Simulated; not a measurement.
Single-point calculation, with input and output: MnRh (part 1 of 2)

System: MnRh (P4/mmm, 4 atoms in the cell).
Method: DFT, PBE, PAW with the program's default frozen-core files, scalar-relativistic, spin-polarised.

The structure derives from an entry of the Crystallography Open Database. It belongs to a series of runs on one base structure; here: moments start +-; exchange couplings and spin waves by the force theorem, PAW files. Figures and captions count atoms from 1; the log counts them from 0 in places.

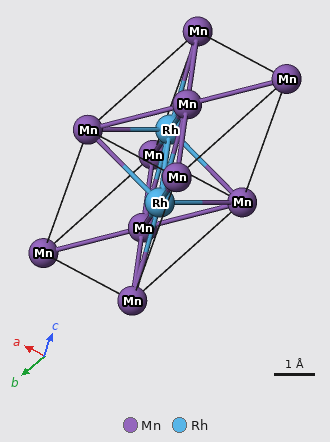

The structure (ball-and-stick view of the reduced cell, seen at an oblique angle). Near neighbours in the crystal (not all of them lie inside the picture): Mn has 4 Mn at 2.78 Å and 8 Rh at 2.65 Å; Rh has 8 Mn at 2.65 Å and 4 Rh at 2.78 Å.

### Input
```yaml
crystal:
  lattice:
    - [2.7789296501, -2.7789296501, 0.0]
    - [2.7789296501, 2.7789296501, 0.0]
    - [2.7789296501, 0.0, 3.56]
  atoms:
    - { symbol: Mn, position: [0.0, 0.0, 0.0], spin: 3.1 }
    - { symbol: Mn, position: [0.5, 0.5, 0.0], spin: -3.1 }
    - { symbol: Rh, position: [0.75, 0.25, 0.5] }
    - { symbol: Rh, position: [0.25, 0.75, 0.5] }
magnetization:
  spin_polarized: true
kpoints:
  mp_grid: { grid: [9, 9, 9] }
scf:
  occupations: { method: fermi_dirac, width: 0.05 }
  lower_state_search: "off"
hamiltonian:
  xc: pbe
  pseudopotentials: { kind: paw }
output:
  eigenvalues: false
  eigenstates:
    nscf_kmesh: { grid: [9, 9, 9] }
    top_band: c44
    exchange_couplings: { magnetic: [{ species: Mn }] }
  write_density: true
  write_potential: true
  elf: true
  volumetric_format: npy
```

Command:
```bash
dft run input.yaml --threads 2 --pin off --max-ram 6144MiB --backend cpu --events-out ev --progress --plain --runs-dir out
```

### The program's output
```
settings of this run that can trade accuracy for cost: output.eigenvalues: false. Do not mix this run's numbers with those of runs without the same settings; the input reference describes each key
Engine: dft, aarch64-unknown-linux-gnu
Pseudopotentials: kind: paw
Pseudopotential: Mn, paw, valence charge 15, recommended cutoff 420 eV (normal), Mn.paw
Pseudopotential: Rh, paw, valence charge 17, recommended cutoff 420 eV (normal), Rh.paw
Functional definition: PBE
  parameter kappa = 0.804
  parameter beta = 0.06672455060314922
  exchange = pbe_x(kappa = kappa, mu = beta*pi^2/3)
  correlation = pbe_c(beta = beta)
Crystal: 4 atoms, lattice volume = 54.984 Å³
Basis set: ecut = 420 eV, 1079 PW (Γ)
Bands: 43, of which v1, the nominal top of the filled ones, is band 32 counted from 1 (31 counted from 0)
Symmetry: 16 space group operations
Space group: I4/mmm (ITA 139), of the structure as read, at distance tolerance 3.8e-5 Å
Magnetic group: BNS 139.540 (UNI 1200), of the structure as read, at distance tolerance 3.8e-5 Å
k-points: 75 of 729
Non-local potential: Mn, projectors of the file, l = 0: 3, l = 1: 2, l = 2: 3, l = 3: 1
Non-local potential: Rh, projectors of the file, l = 0: 3, l = 1: 2, l = 2: 2, l = 3: 1
PAW form: soft (Blöchl's): semilocal exchange-correlation on the pseudo side does not see the compensation charge
PAW one-centre angular grid: Mn, 590 points (default); XC on 64 Gauss nodes
PAW one-centre angular grid: Rh, 590 points (default); XC on 64 Gauss nodes
Initial density: superposition of atomic densities (chi_scale 0.1, normalization cell)
Starting moments: Σ|m| = 6.2 μB on 2 of 4 sites
Starting magnetic order: antiferromagnet; a translation exchanges its spin sublattices: spin-degenerate at every k-point
Initial wavefunctions: pseudopotential atomic-orbital guess
Functional: x = pbe(κ = 0.804, μ = 0.2195149727645171), c = pbe(β = 0.06672455060314922)
the translation (0.5, 0.5, 0) carries every atom to within crystal.symmetry.tolerance of an atom of its element with the starting moment reversed, but both spin channels are solved: the dense FFT box has an odd point count along it
SCF iter   1: F=—  HF=-20607.303982 eV  |F-HF|=—  |Δ(HF+E_count)|=         —  Δρ=1.17e-1 (↑1.17e-1 ↓1.17e-1)  dr2=4.24e1  dr2_m=4.90e-1  M=-0.000 μB ∫|m|=5.014 μB  β_m=0.30  ethr=3.10e-3  ⟨swp⟩=5.1  Hψ=20765  notcnv=0  defer=40
preconditioner: auto → Kerker (q_TF=auto, 2.798 Å⁻¹)  [metal: Δε(μ)=0.015 eV  Ē_g=6.792 eV  σ=0.050 eV  W_gap=0.07  n_scr=14 (ndim 8)  ℏωp=28.3 eV  f_vac=0.000  D(μ)=4.72/eV (n_scr^D=60)]
spin=Collinear: Kerker preconditioning applied to the charge; magnetization (m = ρ↑ − ρ↓) channel mixes plain (no charge-response kernel on spin).
SCF iter   2: F=—  HF=-20605.282891 eV  |F-HF|=—  |Δ(HF+E_count)|=    2.02e0  Δρ=7.68e-2 (↑7.68e-2 ↓7.68e-2)  dr2=1.19e1  dr2_m=8.84e-2  M=-0.000 μB ∫|m|=5.852 μB  β_m=0.30  ethr=3.10e-3  ⟨swp⟩=3.0  Hψ=13482  notcnv=0  defer=406
SCF iter   3: F=—  HF=-20604.131967 eV  |F-HF|=—  |Δ(HF+E_count)|=    1.15e0  Δρ=2.07e-2 (↑2.07e-2 ↓2.07e-2)  dr2=6.61e-1  dr2_m=2.52e-2  M=-0.000 μB ∫|m|=6.002 μB  β_m=0.30  ethr=3.10e-3  ⟨swp⟩=3.2  Hψ=10721  notcnv=0  defer=460
Mixer restart at iter 3: flushing history
spin-set hold released at iteration 3 (the charge has settled, or the pull on large starting moments outlasts its swing): the magnetisation degrees of freedom join the quasi-Newton model from the next iteration; the mixer history was flushed
SCF iter   4: F=—  HF=-20604.039506 eV  |F-HF|=—  |Δ(HF+E_count)|=   9.25e-2  Δρ=1.42e-2 (↑1.42e-2 ↓1.42e-2)  dr2=1.95e-1  dr2_m=4.13e-2  M=0.000 μB ∫|m|=6.116 μB  β_m=0.49  ethr=1.03e-3  ⟨swp⟩=2.1  Hψ=8110  notcnv=0  defer=464
SCF iter   5: F=—  HF=-20604.055292 eV  |F-HF|=—  |Δ(HF+E_count)|=   1.58e-2  Δρ=1.23e-2 (↑1.21e-2 ↓1.23e-2)  dr2=1.62e-1  dr2_m=4.22e-2  M=-0.001 μB ∫|m|=6.342 μB  β_m=0.72  ethr=3.05e-4  ⟨swp⟩=2.2  Hψ=10025  notcnv=0  defer=444
SCF iter   6: F=—  HF=-20604.097180 eV  |F-HF|=—  |Δ(HF+E_count)|=   4.19e-2  Δρ=1.51e-2 (↑1.51e-2 ↓1.48e-2)  dr2=5.14e-1  dr2_m=1.05e-2  M=0.002 μB ∫|m|=6.350 μB  β_m=0.33  ethr=2.53e-4  ⟨swp⟩=2.6  Hψ=9897  notcnv=0  defer=438  recentre
SCF iter   7: F=—  HF=-20604.060767 eV  |F-HF|=—  |Δ(HF+E_count)|=   3.64e-2  Δρ=5.56e-3 (↑4.93e-3 ↓5.56e-3)  dr2=5.72e-3  dr2_m=1.19e-2  M=-0.003 μB ∫|m|=6.403 μB  β_m=0.80  ethr=2.53e-4  ⟨swp⟩=2.2  Hψ=8639  notcnv=0  defer=454
SCF iter   8: F=—  HF=-20604.078467 eV  |F-HF|=—  |Δ(HF+E_count)|=   1.77e-2  Δρ=9.90e-3 (↑9.90e-3 ↓9.62e-3)  dr2=2.15e-1  dr2_m=4.04e-3  M=0.061 μB ∫|m|=6.611 μB  β_m=0.80  ethr=8.93e-6  ⟨swp⟩=2.2  Hψ=11826  notcnv=0  defer=454
SCF iter   9: F=—  HF=-20604.067266 eV  |F-HF|=—  |Δ(HF+E_count)|=   1.12e-2  Δρ=1.96e-3 (↑1.37e-3 ↓1.96e-3)  dr2=5.89e-3  dr2_m=2.15e-4  M=-0.010 μB ∫|m|=6.591 μB  β_m=0.72  ethr=8.93e-6  ⟨swp⟩=2.1  Hψ=11552  notcnv=0  defer=452
SCF iter  10: F=—  HF=-20604.067073 eV  |F-HF|=—  |Δ(HF+E_count)|=   1.93e-4  Δρ=6.43e-4 (↑5.57e-4 ↓6.43e-4)  dr2=8.07e-4  dr2_m=3.66e-5  M=-0.001 μB ∫|m|=6.587 μB  β_m=0.86  ethr=8.93e-6  ⟨swp⟩=1.6  Hψ=6615  notcnv=0  defer=450
SCF iter  11: F=—  HF=-20604.067057 eV  |F-HF|=—  |Δ(HF+E_count)|=   1.58e-5  Δρ=7.89e-5 (↑5.24e-5 ↓7.89e-5)  dr2=4.34e-6  dr2_m=1.22e-6  M=-0.000 μB ∫|m|=6.593 μB  β_m=0.93  ethr=1.26e-6  ⟨swp⟩=1.0  Hψ=6005  notcnv=0  defer=450
SCF iter  12: F=—  HF=-20604.067059 eV  |F-HF|=—  |Δ(HF+E_count)|=   2.48e-6  Δρ=6.09e-5 (↑6.09e-5 ↓4.66e-5)  dr2=7.25e-6  dr2_m=8.06e-8  M=-0.000 μB ∫|m|=6.594 μB  β_m=0.93  ethr=6.79e-9  ⟨swp⟩=2.2  Hψ=8685  notcnv=0  defer=450
iter 13 met the thresholds in force, and the SCF goes on: an eigenvalue changes by 0.89 meV, over its tolerance of 0.50 meV (output.eigenvalues, Limitations)
SCF iter  13: F=-20604.067059 eV  HF=-20604.067059 eV  |F-HF|=5.62e-8  |Δ(HF+E_count)|=   4.83e-7  Δρ=7.51e-6 (↑4.66e-6 ↓7.51e-6)  dr2=7.78e-8  dr2_m=3.44e-9  M=-0.000 μB ∫|m|=6.594 μB  β_m=0.97  ethr=1.56e-10  ⟨swp⟩=7.4  Hψ=22934  notcnv=0
SCF iter  14: F=-20604.067059 eV  HF=-20604.067059 eV  |F-HF|=2.70e-9  |Δ(HF+E_count)|=   5.24e-9  Δρ=2.26e-6 (↑9.35e-7 ↓2.26e-6)  dr2=4.39e-9  dr2_m=6.30e-10  M=-0.000 μB ∫|m|=6.594 μB  ethr=1.22e-10  ⟨swp⟩=1.0  Hψ=15399  notcnv=0
SCF 1 converged in 14 iterations: F = -20604.067059 eV  dr2 = 4.39e-9
  greatest PAW one-centre occupation: 1.001 electrons in one spin orbital (limit 2), on the Mn atom at site 1 (counted from 0), in its partial waves of l = 1
```

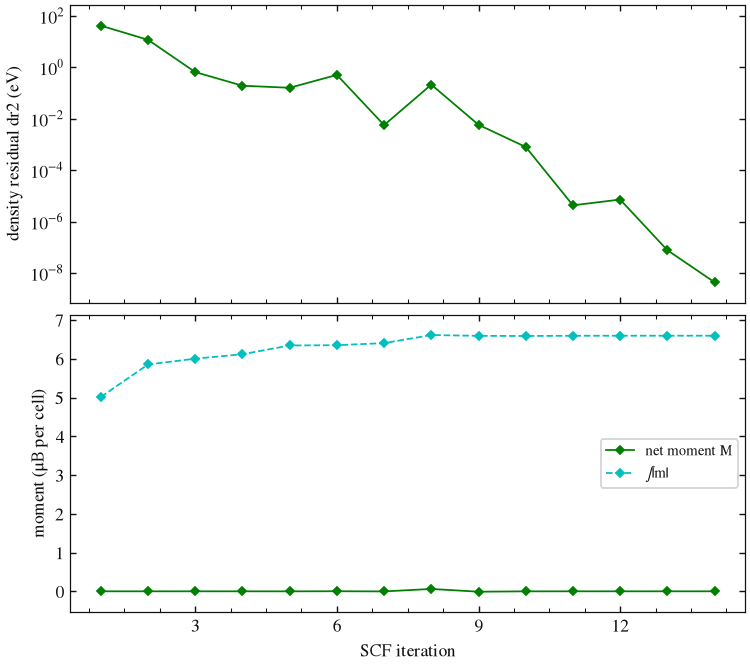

Convergence of the self-consistent field: density residual dr2 and magnetic moment against the SCF iteration. The residual falls unevenly and jumps up by a factor of two or more 2 times on the way down. The net moment stays at 0.0 μB per cell.

```
NSCF: frozen V_eff on 75 k-points
Exchange couplings: 0 of 2 parts done
Exchange couplings: 1 of 2 parts done
Exchange couplings: 0 of 6 parts done
Exchange couplings: 1 of 6 parts done
Exchange couplings: 2 of 6 parts done
Exchange couplings: 3 of 6 parts done
Exchange couplings: 4 of 6 parts done
Exchange couplings: 5 of 6 parts done
SCF converged after 14 iterations
an eigenvalue changed by more than its tolerance at an iteration that met the thresholds in force, so the SCF went on 1 time: the last check found none over its tolerance
Magnetization: -0.0001 μB (31.9999 up, 32.0001 down)
Absolute magnetization: 6.6103 μB (∫|ρ↑−ρ↓|, with the PAW one-centre terms)
Spin contamination: 3.2454 ħ² per cell (⟨S²⟩ above its minimum at these occupations)
Per-site moments (μB) at R_I (Å): [(3.1165185044416335, 1.093679399515088), (-3.116595288886342, 1.093679399515088), (-7.94944923089212e-6, 1.093679399515088), (-7.949449230747004e-6, 1.093679399515088)]
Free energy (F): -20604.067059 eV
Harris-Foulkes:  -20604.067059 eV  (|F-HF|=2.70e-9)
Internal energy: -20604.017369 eV  (E = F + TS)
E sigma→0 (E₀):  -20604.042214 eV
Entropy (-TS):   -0.049689 eV (-12.422 meV/atom)
Fermi energy:    18.859767 eV
--- Per-component energies (eV) ---
  E_band       = -633.834119
  E_kinetic    = 1751.407230
  E_local      = -6805.880967  (includes V_loc(G=0)·N_el)
  E_nonlocal   = 1197.754513
  E_hartree    = 2606.120678
  E_xc         = -670.198880
  E_vxc        = -846.815569  (∫ρ·V_xc dr)
  E_paw        = -9776.265920  (= ΣΔE_a)
  E_vpaw       = -1142.545674  (= ΣTr[D̂ρ^β])
  E_aug_tail   = 0.001709  (compensation charges beyond the density's cutoff)
  E_ewald      = -8906.955733
  E_smearing   = -0.049689  (= −TS)
  E_closure    = 0.000000  (closes the sum)
  Σ components = -20604.067059   (vs F -20604.067059, Δ=0.00e0)
--- Band table (eV; the first three rows and the last of 150) ---
  k-point 0 ↑: bands = ["-61.8850", "-59.4340", "-59.3824", "-58.4740", "-30.6510", "-30.6510", "-30.5678", "-27.4644", "-27.4416", "-27.4416", "-27.3321", "-27.3321", "-27.2710", "-27.1321", "-27.1321", "-27.1164", "11.1483", "13.8290", "14.1239", "14.4042", "15.2298", "15.2298", "15.8619", "16.1801", "16.1801", "17.2339", "17.4875", "17.4875", "17.8718", "18.3227", "18.3841", "19.8540", "20.2178", "20.5458", "20.5458", "20.6551", "20.7774", "23.2108", "27.4934", "27.4934", "27.8434", "27.8434", "28.2230"]
  k-point 1 ↑: bands = ["-61.8849", "-59.4338", "-59.3825", "-58.4742", "-30.6513", "-30.6513", "-30.5669", "-27.4557", "-27.4545", "-27.4545", "-27.3154", "-27.3154", "-27.2689", "-27.1353", "-27.1353", "-27.1286", "11.3248", "13.8865", "14.1887", "14.2910", "15.0722", "15.0722", "15.5992", "16.3964", "16.3964", "17.1497", "17.6098", "17.6098", "17.9070", "18.1838", "18.6877", "19.8530", "20.2609", "20.3974", "20.3974", "20.6513", "20.7562", "22.5284", "26.0667", "26.0667", "28.3631", "28.5571", "29.2108"]
  k-point 2 ↑: bands = ["-61.8847", "-59.4332", "-59.3827", "-58.4749", "-30.6521", "-30.6521", "-30.5646", "-27.4780", "-27.4780", "-27.4303", "-27.2810", "-27.2810", "-27.2639", "-27.1627", "-27.1450", "-27.1450", "11.8339", "13.8843", "14.1830", "14.3722", "14.8190", "14.8190", "15.0532", "16.7916", "16.7916", "16.9154", "17.9406", "17.9673", "17.9673", "18.2137", "18.9158", "19.8505", "20.0662", "20.0662", "20.4010", "20.4249", "20.7057", "21.2918", "24.4953", "24.4953", "28.5977", "28.7184", "30.5972"]
```

The run behind this (4 atoms in its input) took 11 min of wall time on 2 threads of Arm Neoverse V1, with a peak memory of 1.4 GiB. The host was shared with other jobs. The program was a development build.
